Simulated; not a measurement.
**H2WNClO2: one molecule under many settings**

How do the results and run time of H2WNClO2 respond when the settings are drawn wide?

Program: an electronic-structure code, Gaussian basis. Level of theory: the settings change from run to run. These are calculated values, not measurements.

## (1) The geometry

An earlier PBE0-D4/def2-TZVP relaxation fixed the geometry. W takes a core potential in def2 sets; no spin-orbit term is included.

7 atoms, charge 0, spin multiplicity 1.

Atoms are counted from 1 here; the program's logs count them from 0.

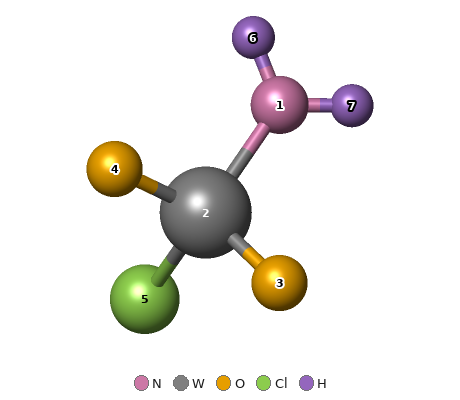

The structure; nitrogen pink, tungsten grey, oxygen amber, chlorine green, hydrogen purple; atoms are numbered from 1 in the order of the file.

Coordinates:

| atom | x (Å) | y (Å) | z (Å) |
| --- | --- | --- | --- |
| N1 | -0.68102 | 0.60569 | 0.79648 |
| W2 | 0.39279 | -0.40697 | -0.44370 |
| O3 | 1.64626 | -1.14988 | 0.43602 |
| O4 | -0.60633 | -1.58449 | -1.15937 |
| Cl5 | 1.27581 | 0.93587 | -2.05618 |
| H6 | -1.68691 | 0.67003 | 0.73657 |
| H7 | -0.34059 | 0.92976 | 1.69015 |

## (2) LC-wPBE/def2-SVP

Set apart from the defaults: unrestricted orbitals.

Contents of in.yaml:

```yaml
crystal:
  periodic: [false, false, false]
  atoms:
    - {symbol: N, position_ang: [-0.681015, 0.605687, 0.796485]}
    - {symbol: W, position_ang: [0.392790, -0.406970, -0.443699]}
    - {symbol: O, position_ang: [1.646258, -1.149881, 0.436019]}
    - {symbol: O, position_ang: [-0.606333, -1.584495, -1.159366]}
    - {symbol: Cl, position_ang: [1.275813, 0.935874, -2.056178]}
    - {symbol: H, position_ang: [-1.686910, 0.670027, 0.736573]}
    - {symbol: H, position_ang: [-0.340592, 0.929758, 1.690154]}
basis:
  gaussian: {orbitals: def2-SVP}
magnetization: {spin_polarized: true, initial_magnetization: 0}
hamiltonian: {xc: {name: LC-wPBE}}
output: {forces: true}
```

The run is started by

```console
> dft run in.yaml --threads 4 --pin off --events-out ev --progress --plain --max-ram 10444MiB
```

The program printed (excerpt; [...] marks lines left out):

```text
Functional definition: LC-wPBE
  name "LC-wPBE"
  cite "Vydrov & Scuseria, J. Chem. Phys. 125, 234109 (2006) doi:10.1063/1.2409292"
  cite "Heyd & Scuseria, J. Chem. Phys. 120, 7274 (2004) doi:10.1063/1.1668634"
  cite "Ernzerhof & Perdew, J. Chem. Phys. 109, 3313 (1998) doi:10.1063/1.476928"
  cite "Perdew, Burke & Ernzerhof, Phys. Rev. Lett. 77, 3865 (1996) doi:10.1103/PhysRevLett.77.3865"
  parent pbe
[...]
1076 factors; their error is unknown
316 factors; integrals over basis functions are off by at most 1.5e-5 eV
[...]
mean field -19955.07732556 eV, -733.3355656772 hartree, gradient 5.3e-5 eV, S^2 0.000000; 0 other end points of the search recorded, 0 dependent functions left out
[...]
reference -19955.07732557 eV, -733.3355656776 hartree; 28, 28 occupied and 74, 74 virtual orbitals, 1076 factors
Total energy: -19955.07732557 eV, -733.3355656776 hartree
Atom 0 at    -0.681015     0.605687     0.796485 Å, force     0.343980    -0.347970    -0.390544 eV/Å
Atom 1 at     0.392790    -0.406970    -0.443699 Å, force     0.002774    -0.717548     0.191673 eV/Å
Atom 2 at     1.646258    -1.149881     0.436019 Å, force    -0.586864     0.297878    -0.371427 eV/Å
Atom 3 at    -0.606333    -1.584495    -1.159366 Å, force     0.443107     0.496469     0.357720 eV/Å
Atom 4 at     1.275813     0.935874    -2.056178 Å, force     0.053945     0.067804    -0.094763 eV/Å
Atom 5 at    -1.686910     0.670027     0.736573 Å, force    -0.349340     0.059024    -0.002788 eV/Å
Atom 6 at    -0.340592     0.929758     1.690154 Å, force     0.092397     0.144343     0.310130 eV/Å
Dipole moment:    -0.453993     0.587613     0.480891 e Å
```

It took 1.5 s on 4 threads of Intel Xeon 6975P-C, shared host.

Largest force 0.756 eV/Å, dipole 4.25 D, ⟨S²⟩ 0.000.

## (3) HSE06/def2-TZVPD

This run has D3(BJ) with three-body dispersion, high accuracy.

in.yaml: that of step 2 with these lines changed.

```diff
@@ -11,5 +11,5 @@
 basis:
-  gaussian: {orbitals: def2-SVP}
-magnetization: {spin_polarized: true, initial_magnetization: 0}
-hamiltonian: {xc: {name: LC-wPBE}}
+  gaussian: {orbitals: def2-TZVPD}
+hamiltonian: {xc: {name: HSE06}, dispersion: d3bjatm}
+accuracy: high
 output: {forces: true}
```

The command is unchanged.

The program printed (excerpt; [...] marks lines left out):

```text
Functional definition: HSE06
  name "HSE06"
  cite "Heyd, Scuseria & Ernzerhof, J. Chem. Phys. 118, 8207 (2003) doi:10.1063/1.1564060"
  cite "Krukau, Vydrov, Izmaylov & Scuseria, J. Chem. Phys. 125, 224106 (2006) doi:10.1063/1.2404663"
  cite "Heyd & Scuseria, J. Chem. Phys. 120, 7274 (2004) doi:10.1063/1.1668634"
  cite "Ernzerhof & Perdew, J. Chem. Phys. 109, 3313 (1998) doi:10.1063/1.476928"
  cite "Perdew, Burke & Ernzerhof, Phys. Rev. Lett. 77, 3865 (1996) doi:10.1103/PhysRevLett.77.3865"
  parent pbe
[...]
  # The whole range is PBE's own exchange, as in plane waves. The composition of these papers is wPBEh.
[...]
3608 factors; integrals over basis functions are off by at most 3.5e-9 eV
162 factors; integrals over basis functions are off by at most 1.7e-9 eV
[...]
mean field -19962.64280916 eV, -733.6135920713 hartree, gradient 3.1e-8 eV, S^2 0.000000; 0 other end points of the search recorded, 0 dependent functions left out
[...]
reference -19962.64281557 eV, -733.6135923067 hartree; 28, 28 occupied and 196, 196 virtual orbitals, 3608 factors
Total energy: -19962.78524311 eV, -733.6188264224 hartree
Atom 0 at    -0.681015     0.605687     0.796485 Å, force     0.015106    -0.003767    -0.019998 eV/Å
Atom 1 at     0.392790    -0.406970    -0.443699 Å, force     0.000049     0.045162    -0.012237 eV/Å
Atom 2 at     1.646258    -1.149881     0.436019 Å, force     0.035434    -0.022214     0.027607 eV/Å
Atom 3 at    -0.606333    -1.584495    -1.159366 Å, force    -0.030428    -0.035052    -0.019359 eV/Å
Atom 4 at     1.275813     0.935874    -2.056178 Å, force     0.003285     0.005221    -0.006192 eV/Å
Atom 5 at    -1.686910     0.670027     0.736573 Å, force    -0.026911     0.002345     0.004311 eV/Å
Atom 6 at    -0.340592     0.929758     1.690154 Å, force     0.003466     0.008305     0.025868 eV/Å
Dipole moment:    -0.417404     0.603960     0.424782 e Å
```

Wall time 12 s (4 threads of Intel Xeon 6975P-C, shared host); peak memory 1.5 GiB.

Largest force 0.050 eV/Å, dipole 4.07 D.

## (4) B97/def2-SVP

Options: coordinates scaled by 0.92, finite nuclei.

Contents of in.yaml:

```yaml
crystal:
  periodic: [false, false, false]
  atoms:
    - {symbol: N, position_ang: [-0.626534, 0.557232, 0.732767]}
    - {symbol: W, position_ang: [0.361367, -0.374413, -0.408203]}
    - {symbol: O, position_ang: [1.514557, -1.057891, 0.401138]}
    - {symbol: O, position_ang: [-0.557827, -1.457735, -1.066616]}
    - {symbol: Cl, position_ang: [1.173748, 0.861004, -1.891684]}
    - {symbol: H, position_ang: [-1.551957, 0.616424, 0.677647]}
    - {symbol: H, position_ang: [-0.313345, 0.855378, 1.554942]}
basis:
  gaussian: {orbitals: def2-SVP, nuclear_model: gaussian}
hamiltonian: {xc: {name: B97}}
```

Launched as before.

The program printed (excerpt; [...] marks lines left out):

```text
Functional definition: B97
  name "B97"
  cite "Becke, J. Chem. Phys. 107, 8554 (1997) doi:10.1063/1.475007"
[...]
      + integral(e_c_pw_opposite_spin*poly(b97_u_opposite, cos0, cos1, cos2))
971 factors; integrals over basis functions are off by at most 1.3e-3 eV
[...]
mean field -19955.25852437 eV, -733.3422246106 hartree, gradient 1.8e-5 eV, S^2 0.000000; 0 other end points of the search recorded, 0 dependent functions left out
reference -19955.25856523 eV, -733.3422261122 hartree; 28, 28 occupied and 74, 74 virtual orbitals, 971 factors
Total energy: -19955.25856523 eV, -733.3422261122 hartree
```

It took 1.6 s on 4 threads of Intel Xeon 6975P-C, shared host.

## (5) r2SCANh/ANO-RCC-VTZP

Set apart from the defaults: atoms shaken by 0.08 Å.

Contents of in.yaml:

```yaml
crystal:
  periodic: [false, false, false]
  atoms:
    - {symbol: N, position_ang: [-0.677845, 0.588818, 0.797755]}
    - {symbol: W, position_ang: [0.405961, -0.280791, -0.562522]}
    - {symbol: O, position_ang: [1.837767, -1.231129, 0.333033]}
    - {symbol: O, position_ang: [-0.623785, -1.589742, -1.094285]}
    - {symbol: Cl, position_ang: [1.167244, 0.886261, -1.911832]}
    - {symbol: H, position_ang: [-1.609628, 0.685265, 0.797185]}
    - {symbol: H, position_ang: [-0.301259, 0.800990, 1.671671]}
basis:
  gaussian: {orbitals: ANO-RCC-VTZP}
hamiltonian: {xc: {name: r2SCANh}}
```

Launched as before.

The program printed (excerpt; [...] marks lines left out):

```text
Functional definition: r2SCANh
  name "r2SCANh"
  cite "Bursch, Neugebauer, Ehlert & Grimme, J. Chem. Phys. 156, 134105 (2022) doi:10.1063/5.0086040"
  cite "Furness, Kaplan, Ning, Perdew & Sun, J. Phys. Chem. Lett. 11, 8208 (2020) doi:10.1021/acs.jpclett.0c02405"
  cite "Furness, Kaplan, Ning, Perdew & Sun, J. Phys. Chem. Lett. 11, 9248 (2020) doi:10.1021/acs.jpclett.0c03077"
  parent r2scan
[...]
2256 factors; their error is unknown
[...]
mean field -457524.15209100 eV, -16813.7024683357 hartree, gradient 5.3e-5 eV, S^2 0.000000; 0 other end points of the search recorded, 0 dependent functions left out
reference -457524.15211441 eV, -16813.7024691959 hartree; 58, 58 occupied and 198, 198 virtual orbitals, 2256 factors
Total energy: -457524.15211441 eV, -16813.7024691959 hartree
Relativity: scalar
```

Wall time 11 s (4 threads of Intel Xeon 6975P-C, shared host); peak memory 1.3 GiB.

## (6) r2SCAN0/ANO-RCC-VTZP

Set apart from the defaults: D3(BJ) dispersion, high accuracy.

Contents of in.yaml:

```yaml
crystal:
  periodic: [false, false, false]
  atoms:
    - {symbol: N, position_ang: [-0.681015, 0.605687, 0.796485]}
    - {symbol: W, position_ang: [0.392790, -0.406970, -0.443699]}
    - {symbol: O, position_ang: [1.646258, -1.149881, 0.436019]}
    - {symbol: O, position_ang: [-0.606333, -1.584495, -1.159366]}
    - {symbol: Cl, position_ang: [1.275813, 0.935874, -2.056178]}
    - {symbol: H, position_ang: [-1.686910, 0.670027, 0.736573]}
    - {symbol: H, position_ang: [-0.340592, 0.929758, 1.690154]}
basis:
  gaussian: {orbitals: ANO-RCC-VTZP}
hamiltonian: {xc: {name: r2SCAN0}, dispersion: d3bj}
accuracy: high
output: {forces: true}
```

Launched as before.

The program printed (excerpt; [...] marks lines left out):

```text
Warning: the engine holds no damping parameters fitted to this dispersion correction and functional, so the run takes those fitted to r2scan0 beside the three-body term, which d3bj leaves out (hamiltonian.dispersion, under Limitations)
Functional definition: r2SCAN0
  name "r2SCAN0"
  cite "Bursch, Neugebauer, Ehlert & Grimme, J. Chem. Phys. 156, 134105 (2022) doi:10.1063/5.0086040"
  cite "Furness, Kaplan, Ning, Perdew & Sun, J. Phys. Chem. Lett. 11, 8208 (2020) doi:10.1021/acs.jpclett.0c02405"
  cite "Furness, Kaplan, Ning, Perdew & Sun, J. Phys. Chem. Lett. 11, 9248 (2020) doi:10.1021/acs.jpclett.0c03077"
  parent r2scan
[...]
4805 factors; integrals over basis functions are off by at most 5.8e-9 eV
[...]
mean field -457521.96902911 eV, -16813.6222422907 hartree, gradient 8.6e-8 eV, S^2 0.000000; 0 other end points of the search recorded, 0 dependent functions left out
[...]
reference -457521.96903106 eV, -16813.6222423626 hartree; 58, 58 occupied and 198, 198 virtual orbitals, 4805 factors
Total energy: -457522.02981202 eV, -16813.6244760215 hartree
Relativity: scalar
Atom 0 at    -0.681015     0.605687     0.796485 Å, force     0.151600    -0.177069    -0.165480 eV/Å
Atom 1 at     0.392790    -0.406970    -0.443699 Å, force    -0.024080    -0.704231     0.225954 eV/Å
Atom 2 at     1.646258    -1.149881     0.436019 Å, force    -0.771097     0.459596    -0.545324 eV/Å
Atom 3 at    -0.606333    -1.584495    -1.159366 Å, force     0.617845     0.727451     0.438055 eV/Å
Atom 4 at     1.275813     0.935874    -2.056178 Å, force    -0.133223    -0.199926     0.242415 eV/Å
Atom 5 at    -1.686910     0.670027     0.736573 Å, force     0.231691    -0.023597     0.009979 eV/Å
Atom 6 at    -0.340592     0.929758     1.690154 Å, force    -0.072736    -0.082225    -0.205600 eV/Å
Dipole moment:    -0.422477     0.628989     0.425127 e Å
```

Wall time 4.6 min (4 threads of Intel Xeon 6975P-C, shared host); peak memory 2.9 GiB.

Largest force 1.050 eV/Å, dipole 4.17 D.

## (7) HF/def2-mTZVPP

This run has finite nuclei, high accuracy.

in.yaml: that of step 6 with these lines changed.

```diff
@@ -11,5 +11,4 @@
 basis:
-  gaussian: {orbitals: ANO-RCC-VTZP}
-hamiltonian: {xc: {name: r2SCAN0}, dispersion: d3bj}
+  gaussian: {orbitals: def2-mTZVPP, nuclear_model: gaussian}
+hamiltonian: {xc: {name: HF}}
 accuracy: high
-output: {forces: true}
```

Same command.

The program printed:

```text
Functional definition: HF
  name "HF"
  cite "Fock, Z. Phys. 61, 126 (1930) doi:10.1007/BF01340294"
  parent pbe
  exchange = exact_x
  correlation = 0
2816 factors; integrals over basis functions are off by at most 3.9e-9 eV
mean field evaluation 1: about -19891.4647 eV, gradient 7.9e1 eV
mean field evaluation 2: about -19891.5419 eV, gradient 7.9e1 eV
mean field evaluation 4: about -19902.9317 eV, gradient 7.7e0 eV
mean field evaluation 8: about -19903.0821 eV, gradient 9.3e-1 eV
mean field evaluation 16: about -19903.0856 eV, gradient 4.9e-7 eV
mean field -19903.08556436 eV, -731.4249036944 hartree, gradient 9.1e-9 eV, S^2 0.000000; 0 other end points of the search recorded, 0 dependent functions left out
reference -19903.08556436 eV, -731.4249036944 hartree; 28, 28 occupied and 117, 117 virtual orbitals, 2816 factors
Total energy: -19903.08556436 eV, -731.4249036944 hartree
```

Run time: 2.1 s. Hardware: 4 threads of Intel Xeon 6975P-C, shared host; peak memory 0.65 GiB.

## (8) r2SCAN0/def2-TZVPD

This run has atoms shaken by 0.03 Å, D3(BJ) with three-body dispersion, relativity set to scalar.

Contents of in.yaml:

```yaml
crystal:
  periodic: [false, false, false]
  atoms:
    - {symbol: N, position_ang: [-0.695219, 0.624358, 0.847201]}
    - {symbol: W, position_ang: [0.387181, -0.416981, -0.417315]}
    - {symbol: O, position_ang: [1.618252, -1.149845, 0.403284]}
    - {symbol: O, position_ang: [-0.564991, -1.536676, -1.176798]}
    - {symbol: Cl, position_ang: [1.263744, 0.963999, -2.115156]}
    - {symbol: H, position_ang: [-1.748322, 0.709967, 0.728226]}
    - {symbol: H, position_ang: [-0.332132, 0.919106, 1.702418]}
basis:
  gaussian: {orbitals: def2-TZVPD}
hamiltonian: {xc: {name: r2SCAN0}, dispersion: d3bjatm, pseudopotentials: {relativity: scalar}}
```

The command is unchanged.

The program printed (excerpt; [...] marks lines left out):

```text
Functional definition: r2SCAN0
  name "r2SCAN0"
  cite "Bursch, Neugebauer, Ehlert & Grimme, J. Chem. Phys. 156, 134105 (2022) doi:10.1063/5.0086040"
  cite "Furness, Kaplan, Ning, Perdew & Sun, J. Phys. Chem. Lett. 11, 8208 (2020) doi:10.1021/acs.jpclett.0c02405"
  cite "Furness, Kaplan, Ning, Perdew & Sun, J. Phys. Chem. Lett. 11, 9248 (2020) doi:10.1021/acs.jpclett.0c03077"
  parent r2scan
[...]
1373 factors; their error is unknown
[...]
mean field -20005.40819185 eV, -735.1851908978 hartree, gradient 3.0e-5 eV, S^2 0.000000; 0 other end points of the search recorded, 0 dependent functions left out
reference -20005.40821363 eV, -735.1851916981 hartree; 28, 28 occupied and 196, 196 virtual orbitals, 1373 factors
Total energy: -20005.46851866 eV, -735.1874078670 hartree
Relativity: scalar
```

It took 2.8 s on 4 threads of Intel Xeon 6975P-C, shared host; peak memory 0.51 GiB.

## (9) wB97M-V/def2-TZVP

Options: density fitting with def2-universal-jkfit, relativity set to scalar, high accuracy.

Contents of in.yaml:

```yaml
crystal:
  periodic: [false, false, false]
  atoms:
    - {symbol: N, position_ang: [-0.681015, 0.605687, 0.796485]}
    - {symbol: W, position_ang: [0.392790, -0.406970, -0.443699]}
    - {symbol: O, position_ang: [1.646258, -1.149881, 0.436019]}
    - {symbol: O, position_ang: [-0.606333, -1.584495, -1.159366]}
    - {symbol: Cl, position_ang: [1.275813, 0.935874, -2.056178]}
    - {symbol: H, position_ang: [-1.686910, 0.670027, 0.736573]}
    - {symbol: H, position_ang: [-0.340592, 0.929758, 1.690154]}
basis:
  gaussian: {orbitals: def2-TZVP, fitting: {mean_field: def2-universal-jkfit}}
hamiltonian: {xc: {name: wB97M-V}, pseudopotentials: {relativity: scalar}}
accuracy: high
output: {forces: true}
```

Launched as before.

The program printed (excerpt; [...] marks lines left out):

```text
Functional definition: wB97M-V
  name "wB97M-V"
  cite "Mardirossian & Head-Gordon, J. Chem. Phys. 144, 214110 (2016) doi:10.1063/1.4952647"
  cite "Becke, J. Chem. Phys. 107, 8554 (1997) doi:10.1063/1.475007"
  cite "Vydrov & Van Voorhis, J. Chem. Phys. 133, 244103 (2010) doi:10.1063/1.3521275"
  # Of w^i u^j: cxij and so on, Table III.
[...]
  gx(w, u) = 1 - cx + cx01*u + cx10*w
  gss(w, u) = css00 + css04*u^4 + css10*w + css20*w^2 + css43*w^4*u^3
  gos(w, u) = cos00 + cos10*w + (cos20 + cos21*u)*w^2 + (cos60 + cos61*u)*w^6
[...]
      + integral(e_c_pw_mod_opposite_spin*gos(b97_w_opposite, b97_u_opposite)) + vv10(b, c)
622 factors; integrals over basis functions are off by at most 8.8e-1 eV
622 factors; integrals over basis functions are off by at most 3.5e-7 eV
[...]
mean field -20006.14167242 eV, -735.2121458116 hartree, gradient 4.8e-8 eV, S^2 0.000000; 0 other end points of the search recorded, 0 dependent functions left out
[...]
reference -20006.14167772 eV, -735.2121460064 hartree; 28, 28 occupied and 154, 154 virtual orbitals, 622 factors
Total energy: -20006.14167772 eV, -735.2121460064 hartree
Relativity: scalar
Atom 0 at    -0.681015     0.605687     0.796485 Å, force    -0.029079     0.026415     0.034168 eV/Å
Atom 1 at     0.392790    -0.406970    -0.443699 Å, force     0.017940    -0.328324     0.064243 eV/Å
Atom 2 at     1.646258    -1.149881     0.436019 Å, force    -0.101798     0.090487    -0.081419 eV/Å
Atom 3 at    -0.606333    -1.584495    -1.159366 Å, force     0.082797     0.125971     0.048994 eV/Å
Atom 4 at     1.275813     0.935874    -2.056178 Å, force     0.041503     0.066226    -0.076768 eV/Å
Atom 5 at    -1.686910     0.670027     0.736573 Å, force    -0.001095     0.010447     0.008619 eV/Å
Atom 6 at    -0.340592     0.929758     1.690154 Å, force    -0.010267     0.008778     0.002164 eV/Å
Dipole moment:    -0.422374     0.608253     0.430629 e Å
```

It took 17 s on 4 threads of Intel Xeon 6975P-C, shared host; peak memory 0.91 GiB.

Largest force 0.335 eV/Å, dipole 4.11 D.

## (10) All runs side by side

| level | charge | multiplicity | geometry | functions | energy (eV) | time |
| --- | --- | --- | --- | --- | --- | --- |
| LC-wPBE/def2-SVP | 0 | 1 | relaxed | 102 | -19955.077 | 1.5 s |
| HSE06/def2-TZVPD | 0 | 1 | relaxed | 224 | -19962.785 | 12 s |
| B97/def2-SVP | 0 | 1 | scaled | 102 | -19955.259 | 1.6 s |
| r2SCANh/ANO-RCC-VTZP | 0 | 1 | shaken | 256 | -457524.152 | 11 s |
| r2SCAN0/ANO-RCC-VTZP | 0 | 1 | relaxed | 256 | -457522.030 | 4.6 min |
| HF/def2-mTZVPP | 0 | 1 | relaxed | 145 | -19903.086 | 2.1 s |
| r2SCAN0/def2-TZVPD | 0 | 1 | shaken | 224 | -20005.469 | 2.8 s |
| wB97M-V/def2-TZVP | 0 | 1 | relaxed | 182 | -20006.142 | 17 s |

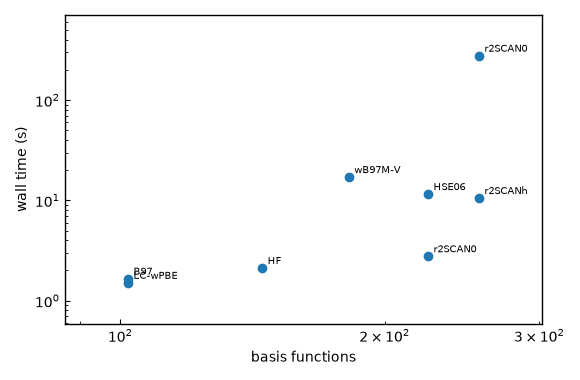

Wall time against the number of basis functions (shared host).

## (11) Results

| quantity | value |
| --- | --- |
| runs | 8 |
| quickest | LC-wPBE/def2-SVP, 1.5 s |
| slowest | r2SCAN0/ANO-RCC-VTZP, 4.6 min |
| spread of total energies, same state and geometry | 437618.9 eV |
| dipole, same state and geometry | 4.07 to 4.25 D |

r2SCAN0/ANO-RCC-VTZP took 184 times as long as LC-wPBE/def2-SVP. The totals spread over 437619 eV; they can't be compared across methods or bases. Relativity, where set, shifts totals too. At the PBE0-D4/def2-TZVP geometry and in the same state, other levels leave forces up to 1.05 eV/Å (r2SCAN0/ANO-RCC-VTZP). The dipole changes by 4 % between the lowest and highest value.
